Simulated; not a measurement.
# C₂H₆GeO: single points with varied inputs

How do the results and run time of C₂H₆GeO respond when the settings are drawn wide?

Program: an electronic-structure code, Gaussian basis. Level of theory: the settings change from run to run. These are calculated values, not measurements.

## Step 1: The relaxed structure

An earlier PBE0-D4 in a triple-zeta def2 set relaxation fixed the geometry.

SMILES `C=C[O][GeH3]`, 10 atoms, charge 0, spin multiplicity 1.

Atoms are counted from 1 here; the program's logs count them from 0.

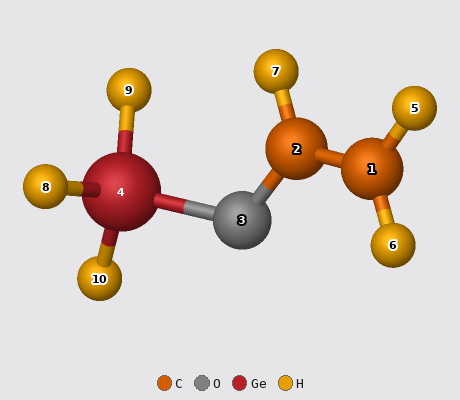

The structure; carbon orange, oxygen grey, germanium red, hydrogen amber; atoms are numbered from 1 in the order of the file.

## Step 2: RPA/def2-SVP

This run has charge +1, multiplicity 2, restricted open-shell orbitals.

in.yaml

```yaml
crystal:
  periodic: [false, false, false]
  atoms:
    - {symbol: C, position_ang: [1.885160, 0.223070, 0.964223]}
    - {symbol: C, position_ang: [0.623767, 0.309537, 0.564734]}
    - {symbol: O, position_ang: [0.221406, -0.016378, -0.682100]}
    - {symbol: Ge, position_ang: [-1.506718, -0.349897, -1.019549]}
    - {symbol: H, position_ang: [2.151409, 0.532007, 1.965352]}
    - {symbol: H, position_ang: [2.661948, -0.141423, 0.303670]}
    - {symbol: H, position_ang: [-0.150883, 0.681402, 1.238564]}
    - {symbol: H, position_ang: [-1.845341, -1.758499, -0.506632]}
    - {symbol: H, position_ang: [-2.339317, 0.714320, -0.284407]}
    - {symbol: H, position_ang: [-1.618333, -0.245138, -2.540857]}
basis:
  gaussian: {orbitals: def2-SVP}
total_charge: 1
magnetization: {spin_polarized: false, initial_magnetization: 1}
hamiltonian: {xc: {name: PBE}}
correlation: {method: rpa}
```

The run is started by

```sh
> dft run in.yaml --threads 2 --pin off --events-out ev --progress --plain --max-ram 32768MiB --backend cpu
```

The log of the run:

```text
Functional definition: PBE
  name "PBE"
  cite "Perdew, Burke & Ernzerhof, Phys. Rev. Lett. 77, 3865 (1996) doi:10.1103/PhysRevLett.77.3865"
  parent pbe
  parameter kappa = 0.804
  parameter beta = 0.06672455060314922
  exchange = pbe_x(kappa = kappa, mu = beta*pi^2/3)
  correlation = pbe_c(beta = beta)
1044 factors; integrals over basis functions are off by at most 1.4e-3 eV
mean field evaluation 1: about -60682.3492 eV, gradient 8.8e1 eV
mean field evaluation 2: about -60682.3389 eV, gradient 8.8e1 eV
mean field evaluation 4: about -60700.3568 eV, gradient 3.4e1 eV
mean field evaluation 8: about -60703.5950 eV, gradient 2.6e0 eV
mean field evaluation 16: about -60703.6134 eV, gradient 5.0e-3 eV
mean field evaluation 32: about -60703.0135 eV, gradient 5.5e0 eV
mean field evaluation 64: about -60702.1187 eV, gradient 1.5e1 eV
mean field -60703.61338641 eV, -2230.8166455637 hartree, gradient 7.9e-6 eV, S^2 0.750000; 4 other end points of the search recorded, 0 dependent functions left out
12 core orbitals not correlated: weight in the atoms' cores, before any rotation towards them, 1.000 or more for the frozen orbitals, at most 0.000 for the correlated occupied ones
reference -60646.07350186 eV, -2228.7020938083 hartree; 17, 16 occupied and 75, 76 virtual orbitals, 1044 factors
Total energy: -60675.04569315 eV, -2229.7668022003 hartree
```

It took 10 s on 2 threads, shared host.

## Step 3: PBE/x2c-TZVPPall

Options: coordinates scaled by 0.96, relativity set to scalar.

in.yaml

```yaml
crystal:
  periodic: [false, false, false]
  atoms:
    - {symbol: C, position_ang: [1.809754, 0.214148, 0.925654]}
    - {symbol: C, position_ang: [0.598817, 0.297155, 0.542145]}
    - {symbol: O, position_ang: [0.212549, -0.015723, -0.654816]}
    - {symbol: Ge, position_ang: [-1.446449, -0.335901, -0.978767]}
    - {symbol: H, position_ang: [2.065353, 0.510726, 1.886738]}
    - {symbol: H, position_ang: [2.555470, -0.135766, 0.291523]}
    - {symbol: H, position_ang: [-0.144848, 0.654146, 1.189022]}
    - {symbol: H, position_ang: [-1.771528, -1.688159, -0.486367]}
    - {symbol: H, position_ang: [-2.245745, 0.685747, -0.273030]}
    - {symbol: H, position_ang: [-1.553600, -0.235333, -2.439223]}
basis:
  gaussian: {orbitals: x2c-TZVPPall}
hamiltonian: {xc: {name: PBE}, pseudopotentials: {relativity: scalar}}
output: {forces: true}
```

Same command.

The log of the run, cut to the lines that bear on the results:

```text
Functional definition: PBE
  name "PBE"
  cite "Perdew, Burke & Ernzerhof, Phys. Rev. Lett. 77, 3865 (1996) doi:10.1103/PhysRevLett.77.3865"
  parent pbe
[...]
1245 factors; their error is unknown
[...]
mean field -61319.89236222 eV, -2253.4644801957 hartree, gradient 4.4e-5 eV, S^2 0.000000; 0 other end points of the search recorded, 0 dependent functions left out
[...]
reference -61319.89240509 eV, -2253.4644817711 hartree; 29, 29 occupied and 196, 196 virtual orbitals, 1245 factors
Total energy: -61319.89240509 eV, -2253.4644817711 hartree
Relativity: scalar
Atom 0 at     1.809754     0.214148     0.925654 Å, force     2.436978    -0.120514     0.953322 eV/Å
Atom 1 at     0.598817     0.297155     0.542145 Å, force    -1.611274     0.425811     0.442242 eV/Å
Atom 2 at     0.212549    -0.015723    -0.654816 Å, force     1.257966    -0.330832    -2.614771 eV/Å
Atom 3 at    -1.446449    -0.335901    -0.978767 Å, force    -1.599160    -0.322201    -0.462347 eV/Å
Atom 4 at     2.065353     0.510726     1.886738 Å, force     0.572191     0.541389     1.807342 eV/Å
Atom 5 at     2.555470    -0.135766     0.291523 Å, force     1.451496    -0.653693    -1.150388 eV/Å
Atom 6 at    -0.144848     0.654146     1.189022 Å, force    -1.407499     0.680015     1.263360 eV/Å
Atom 7 at    -1.771528    -1.688159    -0.486367 Å, force    -0.290583    -1.144574     0.415606 eV/Å
Atom 8 at    -2.245745     0.685747    -0.273030 Å, force    -0.686408     0.851106     0.592506 eV/Å
Atom 9 at    -1.553600    -0.235333    -2.439223 Å, force    -0.123707     0.073493    -1.246873 eV/Å
Dipole moment:    -0.349578    -0.026777    -0.022827 e Å
```

It took 4.4 s on 2 threads, shared host.

Largest force 2.920 eV/Å, dipole 1.69 D.

## Step 4: PBE-QIDH/6-31G

Set apart from the defaults: a grid of angular degree 23, relativity set to none.

in.yaml

```yaml
crystal:
  periodic: [false, false, false]
  atoms:
    - {symbol: C, position_ang: [1.885160, 0.223070, 0.964223]}
    - {symbol: C, position_ang: [0.623767, 0.309537, 0.564734]}
    - {symbol: O, position_ang: [0.221406, -0.016378, -0.682100]}
    - {symbol: Ge, position_ang: [-1.506718, -0.349897, -1.019549]}
    - {symbol: H, position_ang: [2.151409, 0.532007, 1.965352]}
    - {symbol: H, position_ang: [2.661948, -0.141423, 0.303670]}
    - {symbol: H, position_ang: [-0.150883, 0.681402, 1.238564]}
    - {symbol: H, position_ang: [-1.845341, -1.758499, -0.506632]}
    - {symbol: H, position_ang: [-2.339317, 0.714320, -0.284407]}
    - {symbol: H, position_ang: [-1.618333, -0.245138, -2.540857]}
basis:
  gaussian: {orbitals: 6-31G, final_grid: {core_spheres: 8, valence_spheres: 7, degree: 23}}
hamiltonian: {xc: {name: PBE-QIDH}, pseudopotentials: {relativity: none}}
```

The command is unchanged.

The log of the run, cut to the lines that bear on the results:

```text
Functional definition: PBE-QIDH
  name "PBE-QIDH"
  cite "Brémond, Sancho-García, Pérez-Jiménez & Adamo, J. Chem. Phys. 141, 031101 (2014) doi:10.1063/1.4890314"
  cite "Perdew, Burke & Ernzerhof, Phys. Rev. Lett. 77, 3865 (1996) doi:10.1103/PhysRevLett.77.3865"
[...]
773 factors; integrals over basis functions are off by at most 4.4e-4 eV
[...]
mean field -60695.24136402 eV, -2230.5089794154 hartree, gradient 7.0e-6 eV, S^2 0.000000; 0 other end points of the search recorded, 0 dependent functions left out
12 core orbitals not correlated: weight in the atoms' cores, before any rotation towards them, 1.000 or more for the frozen orbitals, at most 0.000 for the correlated occupied ones
reference -60695.24137360 eV, -2230.5089797674 hartree; 17, 17 occupied and 39, 39 virtual orbitals, 773 factors
second order -15.87803192 eV of doubles, -0.00000000 eV of singles
Total energy: -60700.53405090 eV, -2230.7034820710 hartree
```

Run time: 1.6 s. Hardware: 2 threads, shared host.

## Step 5: wB97X-V/pcseg-2

Options: multiplicity 3.

in.yaml: that of step 4 with these lines changed.

```diff
@@ -14,3 +14,4 @@
 basis:
-  gaussian: {orbitals: 6-31G, final_grid: {core_spheres: 8, valence_spheres: 7, degree: 23}}
-hamiltonian: {xc: {name: PBE-QIDH}, pseudopotentials: {relativity: none}}
+  gaussian: {orbitals: pcseg-2}
+magnetization: {spin_polarized: true, initial_magnetization: 2}
+hamiltonian: {xc: {name: wB97X-V}}
```

Same command.

The log of the run, cut to the lines that bear on the results:

```text
Functional definition: wB97X-V
  name "wB97X-V"
  cite "Mardirossian & Head-Gordon, Phys. Chem. Chem. Phys. 16, 9904 (2014) doi:10.1039/C3CP54374A"
  cite "Becke, J. Chem. Phys. 107, 8554 (1997) doi:10.1063/1.475007"
  cite "Vydrov & Van Voorhis, J. Chem. Phys. 133, 244103 (2010) doi:10.1063/1.3521275"
[...]
      + integral(e_c_pw_opposite_spin*poly(b97_u_opposite, cos0, cos1)) + vv10(b, c)
1161 factors; their error is unknown
305 factors; integrals over basis functions are off by at most 1.2e-5 eV
[...]
mean field -60728.35502512 eV, -2231.7258840156 hartree, gradient 4.4e-5 eV, S^2 2.006145; 0 other end points of the search recorded, 0 dependent functions left out
reference -60728.35502322 eV, -2231.7258839459 hartree; 30, 28 occupied and 187, 189 virtual orbitals, 1161 factors
Total energy: -60728.35502322 eV, -2231.7258839459 hartree
```

Run time: 22 s. Hardware: 2 threads, shared host; peak memory 0.94 GiB.

⟨S²⟩ 2.006.

## Step 6: wB97X-V/cc-pVTZ-DK

Set apart from the defaults: atoms shaken by 0.15 Å, the search for lower states set to off.

in.yaml

```yaml
crystal:
  periodic: [false, false, false]
  atoms:
    - {symbol: C, position_ang: [1.829084, 0.035805, 0.747068]}
    - {symbol: C, position_ang: [0.585330, 0.310253, 0.125280]}
    - {symbol: O, position_ang: [0.219155, 0.030188, -0.648924]}
    - {symbol: Ge, position_ang: [-1.335146, -0.113367, -1.018239]}
    - {symbol: H, position_ang: [2.164077, 0.616490, 1.767494]}
    - {symbol: H, position_ang: [2.827373, -0.277622, 0.157404]}
    - {symbol: H, position_ang: [-0.186328, 0.505717, 1.416390]}
    - {symbol: H, position_ang: [-1.946014, -1.583408, -0.701522]}
    - {symbol: H, position_ang: [-2.390756, 0.479332, -0.324526]}
    - {symbol: H, position_ang: [-1.672156, -0.266048, -2.440412]}
basis:
  gaussian: {orbitals: cc-pVTZ-DK}
hamiltonian: {xc: {name: wB97X-V}}
scf: {lower_state_search: off}
```

The command is unchanged.

The log of the run, cut to the lines that bear on the results:

```text
Functional definition: wB97X-V
  name "wB97X-V"
  cite "Mardirossian & Head-Gordon, Phys. Chem. Chem. Phys. 16, 9904 (2014) doi:10.1039/C3CP54374A"
  cite "Becke, J. Chem. Phys. 107, 8554 (1997) doi:10.1063/1.475007"
  cite "Vydrov & Van Voorhis, J. Chem. Phys. 133, 244103 (2010) doi:10.1063/1.3521275"
[...]
      + integral(e_c_pw_opposite_spin*poly(b97_u_opposite, cos0, cos1)) + vv10(b, c)
[...]
1260 factors; their error is unknown
301 factors; integrals over basis functions are off by at most 1.5e-5 eV
[...]
mean field -61312.07045415 eV, -2253.1770303759 hartree, gradient 5.1e-6 eV, S^2 0.000000; 0 other end points of the search recorded, 0 dependent functions left out
reference -61312.07045194 eV, -2253.1770302949 hartree; 29, 29 occupied and 188, 188 virtual orbitals, 1260 factors
Total energy: -61312.07045194 eV, -2253.1770302949 hartree
Relativity: scalar
Checks for a lower state left out: stability, starts, cluster_reference, orbital_swaps, neighbouring_geometries, increment
```

Run time: 6 s. Hardware: 2 threads, shared host; peak memory 0.51 GiB.

[end of part 1 of 2]
